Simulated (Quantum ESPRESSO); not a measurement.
# AlN (F-43m): interpolated phonons against the q mesh

How many wavevectors do the phonons of AlN (F-43m) need?

Main program and level: Quantum ESPRESSO 7.5; DFT LDA, scalar-relativistic, plane waves, PseudoDojo norm-conserving pseudopotentials.

**1. Starting point**

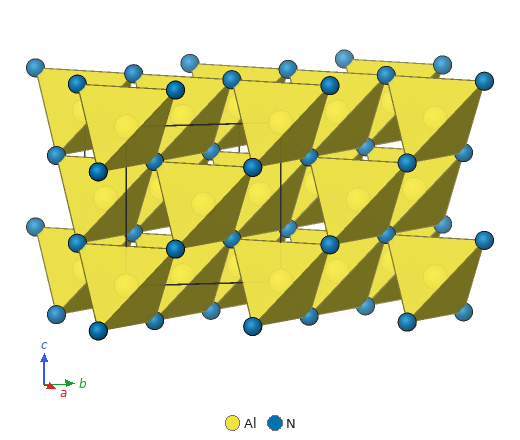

Start, viewed slightly off an axis; aluminium yellow, nitrogen blue. 1×2×1 cells are drawn. This picture shows the conventional cell, with its axes. Some periodic images of atoms are drawn too.

**2. A probe with smearing**

A cheap run with smearing and empty bands tells whether the crystal has a gap, which decides between fixed occupations and smearing later on.

probe.in reads:

```
 &control
    calculation='scf',
    prefix='x',
    outdir='./tmp',
    pseudo_dir='./pseudo',
    tprnfor=.true.,
    tstress=.true.,
    verbosity='high',
 /
 &system
    ibrav=0,
    nat=2,
    ntyp=2,
    ecutwfc=84.0,
    occupations='smearing',
    smearing='gaussian',
    degauss=0.01,
 /
 &electrons
    conv_thr=1.0d-07,
    mixing_beta=0.7,
    electron_maxstep=100,
 /
ATOMIC_SPECIES
 Al     26.9815  Al.upf
 N      14.0070  N.upf
CELL_PARAMETERS angstrom
    -2.183993560    0.000000000    2.183993560
     0.000000000    2.183993560    2.183993560
    -2.183993560    2.183993560    0.000000000
ATOMIC_POSITIONS crystal
 Al     0.000000000   0.000000000   0.000000000
 N      0.750000000   0.750000000   0.750000000
K_POINTS automatic
 8 8 8 0 0 0
```

Launch:

```sh
> OMP_NUM_THREADS=1 mpirun -n 4 pw.x -nk 4 -in probe.in > probe.out
```

What it wrote:

```text
[banners, grids, parts of the stress and lines that vanish by symmetry left out]
Program PWSCF v.7.5
     Message from routine setup:
     using ibrav=0 with symmetry is DISCOURAGED, use correct ibrav instead
[...]
kinetic-energy cutoff     =      84.0000  Ry
     charge density cutoff     =     336.0000  Ry
     scf convergence threshold =      1.0E-07
[...]
Exchange-correlation= SLA  PW   NOGX NOGC
                           (   1   4   0   0   0   0   0)
[...]
24 Sym. Ops. (no inversion) found
[...]
(     0          1          0      )
                  (     0          0          1      )
[...]
(  0.0000000  1.0000000  0.0000000 )
                  ( -0.0000000 -0.0000000  1.0000000 )
[...]
(     1          0         -1      )
                  (     0          0         -1      )
[...]
(  0.0000000  1.0000000  0.0000000 )
[...]
(    -1          0          1      )
                  (    -1          0          0      )
[...]
( -0.0000000 -0.0000000  1.0000000 )
                  (  0.0000000 -1.0000000 -0.0000000 )
[...]
number of k points=    29  Gaussian smearing, width (Ry)=  0.0100
[...]
End of self-consistent calculation
[...]
the Fermi energy is     9.0377 ev
!    total energy              =     -25.68364344 Ry
[...]
convergence has been achieved in   8 iterations
[...]
atom    1 type  1   force =    -0.00000000    0.00000000   -0.00000000
     atom    2 type  2   force =     0.00000000   -0.00000000    0.00000000
[...]
Total force =     0.000000     Total SCF correction =     0.000000
[...]
total   stress  (Ry/bohr**3)                   (kbar)     P=      -47.94
[...]
XML data file, charge density, pseudopotentials, collected wavefunctions

   JOB DONE.
```

Elapsed: 2.5 s, on 4 MPI ranks of Intel Xeon Platinum 8375C at 2.90GHz (Ice Lake), shared host.

Numbers from this step:

```yaml
volume_per_atom: 10.42 Å³
pressure: -4.794 GPa
gap_on_the_k_mesh: 3.260 eV
```

A gap of 3.3 eV opens on this mesh, so the crystal is taken as an insulator; the start stands at -4.8 GPa.

**3. Relaxing the cell and atoms**

The relaxation runs at a cutoff a fifth above that of the response, since stress converges more slowly with the basis than frequencies do. Forces and stress are brought to rest with tight thresholds.

relax.in reads:

```
 &control
    calculation='vc-relax',
    prefix='x',
    outdir='./tmp',
    pseudo_dir='./pseudo',
    tprnfor=.true.,
    tstress=.true.,
    forc_conv_thr=2.0d-05,
    etot_conv_thr=1.0d-07,
    nstep=40,
 /
 &system
    ibrav=0,
    nat=2,
    ntyp=2,
    ecutwfc=101,
    occupations='fixed',
    nbnd=6,
 /
 &electrons
    conv_thr=1.0d-11,
    mixing_beta=0.7,
    electron_maxstep=100,
 /
 &ions
 /
 &cell
    press_conv_thr=0.2,
 /
ATOMIC_SPECIES
 Al     26.9815  Al.upf
 N      14.0070  N.upf
CELL_PARAMETERS angstrom
    -2.183993560    0.000000000    2.183993560
     0.000000000    2.183993560    2.183993560
    -2.183993560    2.183993560    0.000000000
ATOMIC_POSITIONS crystal
 Al     0.000000000   0.000000000   0.000000000
 N      0.750000000   0.750000000   0.750000000
K_POINTS automatic
 8 8 8 0 0 0
```

Launch:

```sh
> OMP_NUM_THREADS=1 mpirun -n 4 pw.x -nk 4 -in relax.in > relax.out
```

What it wrote:

```text
[banners, grids, parts of the stress and lines that vanish by symmetry left out]
[banner, memory and clock lines left out]
Program PWSCF v.7.5

[...]
kinetic-energy cutoff     =     101.0000  Ry
     charge density cutoff     =     404.0000  Ry
     scf convergence threshold =      1.0E-11
[...]
energy convergence thresh.=      1.0E-07
     force convergence thresh. =      2.0E-05
     press convergence thresh. =      2.0E-01
     Exchange-correlation= SLA  PW   NOGX NOGC
                           (   1   4   0   0   0   0   0)
[...]
24 Sym. Ops. (no inversion) found
[...]
number of k points=    29
[...]
End of self-consistent calculation
[...]
highest occupied, lowest unoccupied level (ev):     6.6468    9.9053
!    total energy              =     -25.68367886 Ry
[...]
convergence has been achieved in  14 iterations
[...]
atom    1 type  1   force =     0.00000000    0.00000000   -0.00000000
     atom    2 type  2   force =    -0.00000000   -0.00000000    0.00000000
     Total force =     0.000000     Total SCF correction =     0.000000
[...]
total   stress  (Ry/bohr**3)                   (kbar)     P=      -48.35
[...]
number of bfgs steps    =   0
[...]
CELL_PARAMETERS (angstrom)
[...]
ATOMIC_POSITIONS (crystal)
Al              -0.0000000000       -0.0000000000        0.0000000000
N                0.7500000000        0.7500000000        0.7500000000
[...]
New effective cutoffs (rho, wfc):  409.99  102.67
[...]
End of self-consistent calculation
[...]
highest occupied, lowest unoccupied level (ev):     6.9046   10.1754
!    total energy              =     -25.68424014 Ry
[...]
convergence has been achieved in   9 iterations
[...]
atom    1 type  1   force =    -0.00000000    0.00000000   -0.00000000
     atom    2 type  2   force =    -0.00000000   -0.00000000    0.00000000
     Total force =     0.000000     Total SCF correction =     0.000000
[...]
total   stress  (Ry/bohr**3)                   (kbar)     P=        1.33
[...]
number of bfgs steps    =   1
[...]
CELL_PARAMETERS (angstrom)
[...]
ATOMIC_POSITIONS (crystal)
Al              -0.0000000000       -0.0000000000        0.0000000000
N                0.7500000000        0.7500000000        0.7500000000
[...]
New effective cutoffs (rho, wfc):  409.81  102.63
[...]
End of self-consistent calculation
[...]
highest occupied, lowest unoccupied level (ev):     6.8977   10.1682
!    total energy              =     -25.68424053 Ry
[...]
convergence has been achieved in   9 iterations
[...]
atom    1 type  1   force =     0.00000000    0.00000000    0.00000000
     atom    2 type  2   force =     0.00000000    0.00000000    0.00000000
     Total force =     0.000000     Total SCF correction =     0.000000
[...]
total   stress  (Ry/bohr**3)                   (kbar)     P=       -0.05
[...]
number of bfgs steps    =   2
[...]
small trust_radius: resetting bfgs history
[...]
CELL_PARAMETERS (angstrom)
[...]
ATOMIC_POSITIONS (crystal)
Al              -0.0000000000        0.0000000000        0.0000000000
N                0.7500000000        0.7500000000        0.7500000000
[...]
New effective cutoffs (rho, wfc):  409.82  102.63
[...]
End of self-consistent calculation
[...]
highest occupied, lowest unoccupied level (ev):     6.8980   10.1685
!    total energy              =     -25.68424053 Ry
[...]
convergence has been achieved in   6 iterations
[...]
atom    1 type  1   force =     0.00000000    0.00000000   -0.00000000
     atom    2 type  2   force =     0.00000000    0.00000000    0.00000000
     Total force =     0.000000     Total SCF correction =     0.000000
[...]
total   stress  (Ry/bohr**3)                   (kbar)     P=        0.00
[...]
bfgs converged in   4 scf cycles and   3 bfgs steps
[...]
End of BFGS Geometry Optimization
     Final enthalpy           =     -25.6842405333 Ry
     File ./tmp/x.bfgs deleted, as requested
[...]
CELL_PARAMETERS (angstrom)
[...]
ATOMIC_POSITIONS (crystal)
Al              -0.0000000000        0.0000000000        0.0000000000
N                0.7500000000        0.7500000000        0.7500000000
[...]
Final scf calculation at the relaxed structure.
[...]
kinetic-energy cutoff     =     101.0000  Ry
     charge density cutoff     =     404.0000  Ry
     scf convergence threshold =      1.0E-13
[...]
press convergence thresh. =      2.0E-01
     Exchange-correlation= SLA  PW   NOGX NOGC
                           (   1   4   0   0   0   0   0)
[...]
24 Sym. Ops. (no inversion) found
[...]
number of k points=    29
[...]
c_bands:  1 eigenvalues not converged
     c_bands:  1 eigenvalues not converged
[...]
End of self-consistent calculation
[...]
highest occupied, lowest unoccupied level (ev):     6.8980   10.1685
!    total energy              =     -25.68423497 Ry
[...]
convergence has been achieved in  17 iterations
[...]
atom    1 type  1   force =     0.00000000    0.00000000    0.00000000
     atom    2 type  2   force =    -0.00000000   -0.00000000   -0.00000000
     Total force =     0.000000     Total SCF correction =     0.000000
[...]
total   stress  (Ry/bohr**3)                   (kbar)     P=        0.02
[...]
XML data file, charge density, pseudopotentials, collected wavefunctions
```

Wall time 11 s (4 MPI ranks).

Step by step:

| step | energy less that of the first step (eV) | largest force (eV/Å) | pressure (GPa) | volume (Å³) |
| --- | --- | --- | --- | --- |
| 1 | 0.0000 | 0.0000 | -4.83 | 20.83 |
| 2 | -0.0076 | 0.0000 | 0.13 | 20.33 |
| 3 | -0.0076 | 0.0000 | -0.01 | 20.34 |
| 4 | -0.0076 | 0.0000 | 0.00 | 20.34 |
| 5 | -0.0076 | 0.0000 | 0.00 | 20.34 |

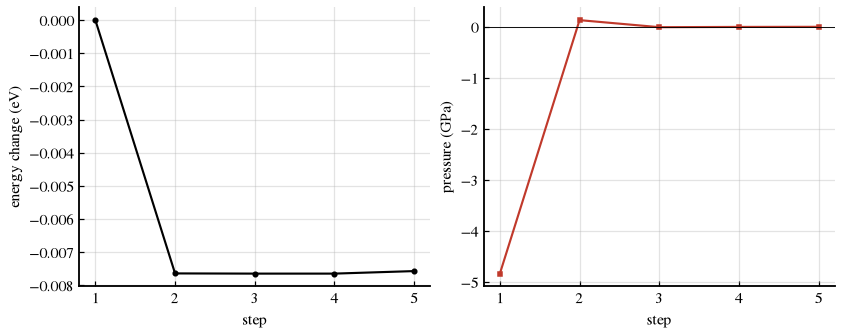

Energy and pressure along the relaxation.

| conventional cell, symmetrised | before | after | change |
| --- | --- | --- | --- |
| a (Å) | 4.368 | 4.333 | -0.8 % |
| b (Å) | 4.368 | 4.333 | -0.8 % |
| c (Å) | 4.368 | 4.333 | -0.8 % |
| volume (Å³/atom) | 10.42 | 10.17 | -2.4 % |

Final coordinates:

```
CELL_PARAMETERS angstrom
-2.16650 0.00000 2.16650
0.00000 2.16650 2.16650
-2.16650 2.16650 0.00000
ATOMIC_POSITIONS crystal
Al 0.00000 0.00000 0.00000
N 0.75000 0.75000 0.75000
```

The last row of the table of steps is pw.x's closing run on a basis chosen anew for the final cell, so its energy can jump.

Read from the output:

```
volume per atom   : 10.17 Å³
pressure          : 0.002 GPa
gap on the k-mesh : 3.271 eV
```

The volume changes by -2.4 % from the cell with which this run began.

**4. Ground state**

The response is built on this ground state, so it is converged far tighter than an energy would need. With a gap, occupations are fixed, which also allows the response to an electric field.

scf.in reads:

```
 &control
    calculation='scf',
    prefix='x',
    outdir='./tmp',
    pseudo_dir='./pseudo',
    tprnfor=.true.,
    tstress=.true.,
 /
 &system
    ibrav=0,
    nat=2,
    ntyp=2,
    ecutwfc=84.0,
    occupations='fixed',
    nbnd=6,
 /
 &electrons
    conv_thr=1.0d-12,
    mixing_beta=0.7,
    electron_maxstep=100,
 /
ATOMIC_SPECIES
 Al     26.9815  Al.upf
 N      14.0070  N.upf
CELL_PARAMETERS angstrom
    -2.166501275    0.000000000    2.166501275
     0.000000000    2.166501275    2.166501275
    -2.166501275    2.166501275    0.000000000
ATOMIC_POSITIONS crystal
 Al     0.000000000   0.000000000   0.000000000
 N      0.750000000   0.750000000   0.750000000
K_POINTS automatic
 8 8 8 0 0 0
```

Launch:

```sh
> OMP_NUM_THREADS=1 mpirun -n 4 pw.x -nk 4 -in scf.in > scf.out
```

What it wrote:

```text
[banners, grids, parts of the stress and lines that vanish by symmetry left out]
[banner, memory and clock lines left out]
Program PWSCF v.7.5

[...]
kinetic-energy cutoff     =      84.0000  Ry
     charge density cutoff     =     336.0000  Ry
     scf convergence threshold =      1.0E-12
[...]
Exchange-correlation= SLA  PW   NOGX NOGC
                           (   1   4   0   0   0   0   0)
[...]
24 Sym. Ops. (no inversion) found
[...]
number of k points=    29
[...]
End of self-consistent calculation
[...]
highest occupied, lowest unoccupied level (ev):     6.8981   10.1686
!    total energy              =     -25.68419865 Ry
[...]
convergence has been achieved in  13 iterations
[...]
atom    1 type  1   force =     0.00000000    0.00000000   -0.00000000
     atom    2 type  2   force =     0.00000000    0.00000000    0.00000000
     Total force =     0.000000     Total SCF correction =     0.000000
[...]
total   stress  (Ry/bohr**3)                   (kbar)     P=        0.12
[...]
XML data file, charge density, pseudopotentials, collected wavefunctions
```

Elapsed: 2.9 s, on 4 MPI ranks.

Read from the output:

| Item | Value |
| --- | --- |
| pressure | 0.01200 GPa |
| gap on the k-mesh | 3.270 eV |

The cell stands at 0.012 GPa, close enough for phonons.

(Continued in part 2 of 4.)

[Host names and launcher messages were left out of these logs when they were recorded.]

[Logs are printed without paths, hosts, clocks, repeated set-up lines and the standing remarks that a program may print on its own settings, such as how far it seeks lower states.]

[Hosts, paths, dates, database ids (printed as entryN), source tags and the programs' standing remarks are cut or masked in the printed files.]
